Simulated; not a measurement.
# B₂ (triplet): the correlation ladder at distance B1–B2 = 2.129 Å, cc-pVTZ, part 2 of 2

Gaussian basis; cc-pVTZ, core rule «outside noble gas», up to 2 orbitals frozen. Earlier steps stand in the parts before.

### Step 8. CCSDT(Q) on UHF

in.yaml

```yaml
crystal:
  periodic: [false, false, false]
  atoms:
    - {symbol: B, position_ang: [0.000000, 0.000000, 0.000000]}
    - {symbol: B, position_ang: [0.000000, 0.000000, 2.129000]}
basis:
  gaussian: {orbitals: cc-pVTZ}
magnetization: {spin_polarized: true, initial_magnetization: 2}
correlation: {method: ccsdt_q, electrons: outside_noble_gas}
```

Started as:

```console
$ dft run in.yaml --threads 1 --pin off --events-out ev --progress --plain --max-ram 2393MiB
```

What it wrote, shortened:

```text
Functional definition: HF
  name "HF"
  cite "Fock, Z. Phys. 61, 126 (1930) doi:10.1007/BF01340294"
  parent pbe
[...]
709 factors; integrals over basis functions are off by at most 1.5e-7 eV
[...]
mean field -1336.06330917 eV, -49.0994209958 hartree, gradient 2.1e-6 eV, S^2 2.323935; 26 other end points of the search recorded, 0 dependent functions left out
determinant -1336.06330917 eV, -49.0994209958 hartree, with singles and doubles -1340.21438408 eV, -49.2519701851 hartree
determinant -1336.01582631 eV, -49.0976760329 hartree, with singles and doubles -1340.35490890 eV, -49.2571343767 hartree
determinant -1336.00994023 eV, -49.0974597236 hartree, with singles and doubles -1340.37585639 eV, -49.2579041829 hartree
determinant -1335.44471409 eV, -49.0766880459 hartree, with singles and doubles -1339.60201399 eV, -49.2294659993 hartree
[...]
determinant -1336.06330917 eV, -49.0994209958 hartree, with singles and doubles -1340.19699780 eV, -49.2513312510 hartree
determinant -1336.01582631 eV, -49.0976760329 hartree, with singles and doubles -1340.23942322 eV, -49.2528903563 hartree
determinant -1336.00994023 eV, -49.0974597236 hartree, with singles and doubles -1340.25027249 eV, -49.2532890597 hartree
determinant -1334.92651652 eV, -49.0576446363 hartree, with singles and doubles -1339.69865339 eV, -49.2330174317 hartree
2 core orbitals not correlated: weight in the atoms' cores, before any rotation towards them, 1.000 or more for the frozen orbitals, at most 0.000 for the correlated occupied ones
reference -1336.00994023 eV, -49.0974597236 hartree; 4, 2 occupied and 54, 56 virtual orbitals, 709 factors
second order -3.20749790 eV of doubles, -0.00000000 eV of singles
cycle   1  -3.80274921 eV  change   -6.0e-1 eV  update   1.0e-1
[...]
cycle  18  -4.54993555 eV  change   -8.9e-8 eV  update   6.4e-7
perturbative correction -0.01582629 eV, -0.0005816055 hartree
Total energy: -1340.57570208 eV, -49.2652483765 hartree
```

Wall time 39 s (1 thread of Arm Neoverse V1, shared host); peak memory 0.39 GiB.

From the report: ⟨S²⟩ of the determinant 2.044 (pure triplet: 2.00); correlation -4.5658 eV; T1 0.032; largest double amplitude 0.17.

### Step 9. CASSCF and MRCISD+Q, 4 electrons in 4 orbitals

in.yaml

```yaml
crystal:
  periodic: [false, false, false]
  atoms:
    - {symbol: B, position_ang: [0.000000, 0.000000, 0.000000]}
    - {symbol: B, position_ang: [0.000000, 0.000000, 2.129000]}
basis:
  gaussian: {orbitals: cc-pVTZ}
magnetization: {spin_polarized: false, initial_magnetization: 2}
correlation: {method: fic_mrcisd_q, electrons: outside_noble_gas, active_space: {window: {electrons: 4, orbitals: 4}}}
```

The command is unchanged.

What it wrote, shortened:

```text
Functional definition: HF
  name "HF"
  cite "Fock, Z. Phys. 61, 126 (1930) doi:10.1007/BF01340294"
  parent pbe
[...]
361 factors; integrals over basis functions are off by at most 6.0e-4 eV
[...]
mean field -1335.78898408 eV, -49.0893397347 hartree, gradient 2.0e-6 eV, S^2 2.000000; 21 other end points of the search recorded, 0 dependent functions left out
reference -1335.77828353 eV, -49.0889464968 hartree; 6, 4 occupied and 54, 56 virtual orbitals, 361 factors
state -1336.59352625 eV, -49.1189061139 hartree
contracted CI cycle   1: correlation 0.00000000 eV, 0.0000000000 hartree, residual 1.29e1 eV
contracted CI cycle   2: correlation -3.25387261 eV, -0.1195776129 hartree, residual 3.02e0 eV
contracted CI cycle   3: correlation -3.45257171 eV, -0.1268796702 hartree, residual 1.16e0 eV
contracted CI cycle   4: correlation -3.48447490 eV, -0.1280520909 hartree, residual 4.98e-1 eV
contracted CI cycle   5: correlation -3.48999111 eV, -0.1282548076 hartree, residual 2.04e-1 eV
contracted CI cycle   6: correlation -3.49104899 eV, -0.1282936841 hartree, residual 9.33e-2 eV
contracted CI cycle   7: correlation -3.49126655 eV, -0.1283016791 hartree, residual 4.18e-2 eV
contracted CI cycle   8: correlation -3.49130703 eV, -0.1283031669 hartree, residual 1.76e-2 eV
contracted CI cycle   9: correlation -3.49131414 eV, -0.1283034282 hartree, residual 6.94e-3 eV
contracted CI cycle  10: correlation -3.49131536 eV, -0.1283034730 hartree, residual 3.10e-3 eV
contracted CI cycle  11: correlation -3.49131563 eV, -0.1283034828 hartree, residual 1.52e-3 eV
contracted CI cycle  12: correlation -3.49131569 eV, -0.1283034849 hartree, residual 6.27e-4 eV
state -1336.59352625 eV, -49.1189061139 hartree; corrected -1340.47820348 eV, -49.2616653690 hartree
Total energy: -1340.47820348 eV, -49.2616653690 hartree
```

Run time: 3.3 s. Hardware: 1 thread of Arm Neoverse V1, shared host.

From the report: 8 determinants; active occupations 1.87, 1.06, 0.94, 0.13.

### Step 10. CASSCF and NEVPT2, 4 electrons in 4 orbitals

Changes to in.yaml since step 9:

```diff
@@ -8,2 +8,2 @@
 magnetization: {spin_polarized: false, initial_magnetization: 2}
-correlation: {method: fic_mrcisd_q, electrons: outside_noble_gas, active_space: {window: {electrons: 4, orbitals: 4}}}
+correlation: {method: sc_nevpt2, electrons: outside_noble_gas, active_space: {window: {electrons: 4, orbitals: 4}}}
```

The command is unchanged.

What it wrote, shortened:

```text
Functional definition: HF
  name "HF"
  cite "Fock, Z. Phys. 61, 126 (1930) doi:10.1007/BF01340294"
  parent pbe
[...]
361 factors; integrals over basis functions are off by at most 6.0e-4 eV
[...]
mean field -1335.78898408 eV, -49.0893397347 hartree, gradient 2.0e-6 eV, S^2 2.000000; 21 other end points of the search recorded, 0 dependent functions left out
reference -1335.77828353 eV, -49.0889464968 hartree; 6, 4 occupied and 54, 56 virtual orbitals, 361 factors
state -1336.59352625 eV, -49.1189061139 hartree
state -1336.59352625 eV, -49.1189061139 hartree; corrected -1339.40284900 eV, -49.2221468207 hartree
Total energy: -1339.40284900 eV, -49.2221468207 hartree
```

Wall time 2.8 s (1 thread of Arm Neoverse V1, shared host).

From the report: 8 determinants; active occupations 1.87, 1.06, 0.94, 0.13.

### Step 11. CASSCF and MRCISD+Q, 6 electrons in 8 orbitals

in.yaml

```yaml
crystal:
  periodic: [false, false, false]
  atoms:
    - {symbol: B, position_ang: [0.000000, 0.000000, 0.000000]}
    - {symbol: B, position_ang: [0.000000, 0.000000, 2.129000]}
basis:
  gaussian: {orbitals: cc-pVTZ}
magnetization: {spin_polarized: false, initial_magnetization: 2}
correlation: {method: fic_mrcisd_q, electrons: outside_noble_gas, active_space: {window: {electrons: 6, orbitals: 8}, shells: [{species: B, l: s, shell: 2}, {species: B, l: p, shell: 2}]}}
```

Same command.

What it wrote, shortened:

```text
Functional definition: HF
  name "HF"
  cite "Fock, Z. Phys. 61, 126 (1930) doi:10.1007/BF01340294"
  parent pbe
[...]
709 factors; integrals over basis functions are off by at most 1.5e-7 eV
[...]
mean field -1335.78898651 eV, -49.0893398240 hartree, gradient 5.0e-6 eV, S^2 2.000000; 19 other end points of the search recorded, 0 dependent functions left out
reference -1335.78898651 eV, -49.0893398240 hartree; 6, 4 occupied and 54, 56 virtual orbitals, 709 factors
state -1338.33459968 eV, -49.1828893824 hartree
contracted CI cycle   1: correlation 0.00000000 eV, 0.0000000000 hartree, residual 1.09e1 eV
contracted CI cycle   2: correlation -2.04159132 eV, -0.0750270973 hartree, residual 2.32e0 eV
contracted CI cycle   3: correlation -2.13025055 eV, -0.0782852639 hartree, residual 5.35e-1 eV
contracted CI cycle   4: correlation -2.13466273 eV, -0.0784474084 hartree, residual 1.19e-1 eV
contracted CI cycle   5: correlation -2.13489117 eV, -0.0784558033 hartree, residual 2.97e-2 eV
contracted CI cycle   6: correlation -2.13490542 eV, -0.0784563272 hartree, residual 7.75e-3 eV
contracted CI cycle   7: correlation -2.13490634 eV, -0.0784563609 hartree, residual 1.91e-3 eV
contracted CI cycle   8: correlation -2.13490640 eV, -0.0784563630 hartree, residual 4.96e-4 eV
state -1338.33459968 eV, -49.1828893824 hartree; corrected -1340.58280206 eV, -49.2655092960 hartree
Total energy: -1340.58280206 eV, -49.2655092960 hartree
Checks for a lower state left out: starts, orbital_swaps
```

Wall time 4.8 s (1 thread of Arm Neoverse V1, shared host); peak memory 0.25 GiB.

From the report: 392 determinants; active occupations 1.94, 1.84, 1.01, 0.96, 0.09, 0.07, 0.05, 0.05.

### Step 12. CASSCF and NEVPT2, 6 electrons in 8 orbitals

in.yaml

```yaml
crystal:
  periodic: [false, false, false]
  atoms:
    - {symbol: B, position_ang: [0.000000, 0.000000, 0.000000]}
    - {symbol: B, position_ang: [0.000000, 0.000000, 2.129000]}
basis:
  gaussian: {orbitals: cc-pVTZ}
magnetization: {spin_polarized: false, initial_magnetization: 2}
correlation: {method: sc_nevpt2, electrons: outside_noble_gas, active_space: {window: {electrons: 6, orbitals: 8}, shells: [{species: B, l: s, shell: 2}, {species: B, l: p, shell: 2}]}}
```

The command is unchanged.

What it wrote, shortened:

```text
Functional definition: HF
  name "HF"
  cite "Fock, Z. Phys. 61, 126 (1930) doi:10.1007/BF01340294"
  parent pbe
[...]
709 factors; integrals over basis functions are off by at most 1.5e-7 eV
[...]
mean field -1335.78898651 eV, -49.0893398240 hartree, gradient 5.0e-6 eV, S^2 2.000000; 19 other end points of the search recorded, 0 dependent functions left out
reference -1335.78898651 eV, -49.0893398240 hartree; 6, 4 occupied and 54, 56 virtual orbitals, 709 factors
state -1338.33459968 eV, -49.1828893824 hartree
state -1338.33459968 eV, -49.1828893824 hartree; corrected -1340.08306663 eV, -49.2471443579 hartree
Total energy: -1340.08306663 eV, -49.2471443579 hartree
Checks for a lower state left out: starts, orbital_swaps
```

Run time: 3.3 s. Hardware: 1 thread of Arm Neoverse V1, shared host.

From the report: 392 determinants; active occupations 1.94, 1.84, 1.01, 0.96, 0.09, 0.07, 0.05, 0.05.

### Step 13. How many determinants matter

Natural occupations of the CASSCF valence state about the gap (report; correlated orbitals 1 to 8): 1.937, 1.841, 1.008, 0.957, 0.090, 0.067, 0.053, 0.047. The count of effectively unpaired electrons, Σ n²(2 − n)², is 2.16; a single determinant of this spin has 2.

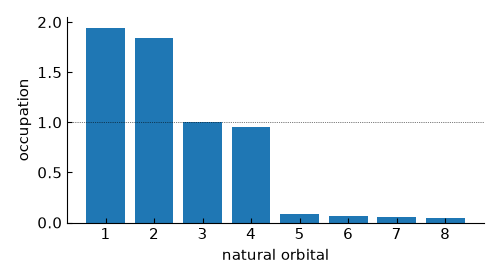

Natural occupations of the CASSCF valence state.

### Step 14. All levels against the top one

No level here is safe as a reference; RCCSDT(Q) serves as a yardstick only. Rows without a time come out of other runs: HF, MP2 and CCSD of CCSD(T), CCSDT of CCSDT(Q), CASSCF and MRCISD of the multireference runs. The times of RCCSD(T), UCCSD(T) include forces.

Differences are taken before rounding.

```csv
method,energy from the lowest RHF (kcal/mol),from RCCSDT(Q) (kcal/mol),time
RHF,0.00,+110.34,
UHF,-6.33,+104.01,1.3 s
RMP2,-80.96,+29.38,
UMP2,-79.06,+31.28,
CISD,-96.41,+13.93,2.8 s
RCCSD,-102.53,+7.81,
UCCSD,-102.88,+7.46,
RCCSD(T),-108.54,+1.80,11 s
UCCSD(T),-108.57,+1.77,12 s
BCCD(T),-108.49,+1.85,8.5 s
RCCSDT,-109.97,+0.37,
UCCSDT,-110.02,+0.32,
RCCSDT(Q),-110.34,0,40 s
UCCSDT(Q),-110.38,-0.05,39 s
CASSCF pair,-18.55,+91.79,
NEVPT2 pair,-83.34,+27.00,2.8 s
MRCISD pair,-99.06,+11.27,
MRCISD+Q pair,-108.14,+2.20,3.3 s
CASSCF valence,-58.70,+51.64,
NEVPT2 valence,-99.02,+11.31,3.3 s
MRCISD valence,-107.94,+2.40,
MRCISD+Q valence,-110.55,-0.21,4.8 s
```

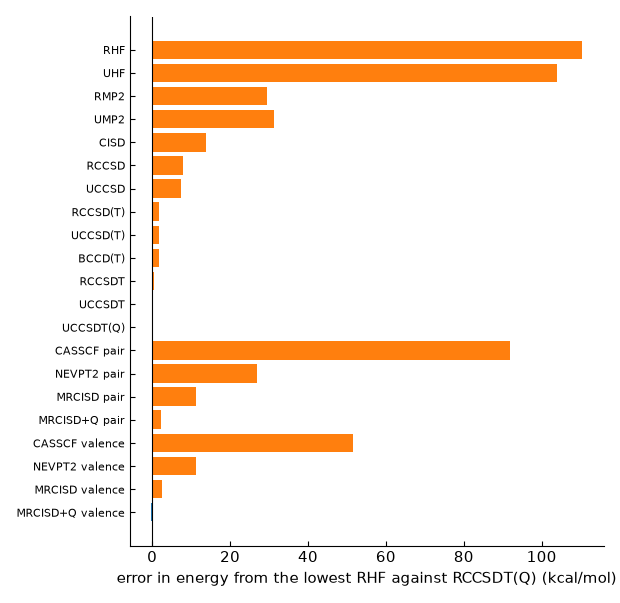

Deviations from RCCSDT(Q), method by method.

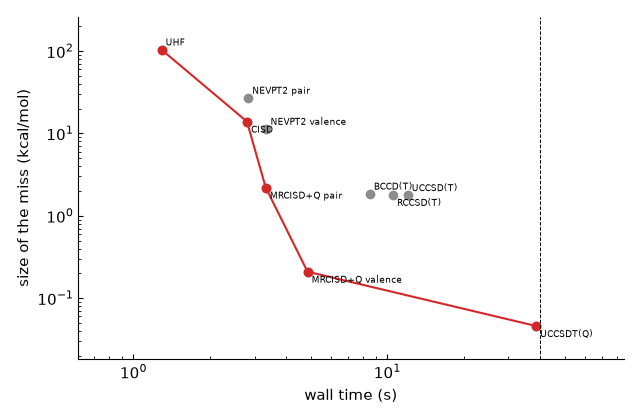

Accuracy for the time spent; red marks the levels that beat every quicker one drawn (of those quicker than the yardstick), and the dashed line is the time of RCCSDT(Q). Times are from a shared host.

### Step 15. Outcome

The summary covers parts 1 to 2.

| quantity | value |
| --- | --- |
| RCCSDT(Q) below the RHF energy | -4.7847 eV |
| RMP2 from RCCSDT(Q) | +29.38 kcal/mol |
| UMP2 from RCCSDT(Q) | +31.28 kcal/mol |
| RCCSD from RCCSDT(Q) | +7.81 kcal/mol |
| RCCSD(T) from RCCSDT(Q) | +1.80 kcal/mol |
| UCCSD(T) from RCCSDT(Q) | +1.77 kcal/mol |
| UCCSDT(Q) from RCCSDT(Q) | -0.05 kcal/mol |
| NEVPT2 pair from RCCSDT(Q) | +27.00 kcal/mol |
| MRCISD+Q pair from RCCSDT(Q) | +2.20 kcal/mol |
| NEVPT2 valence from RCCSDT(Q) | +11.31 kcal/mol |
| T1 diagnostic | 0.033 |
| effectively unpaired electrons | 2.16 |

RCCSD(T) misses by +1.80 kcal/mol, 1.6 % of the correlation energy. One determinant dominates. Coupled cluster took another determinant than the lowest Hartree-Fock one. Warnings: spin contamination; coupled cluster took another determinant than the lowest.
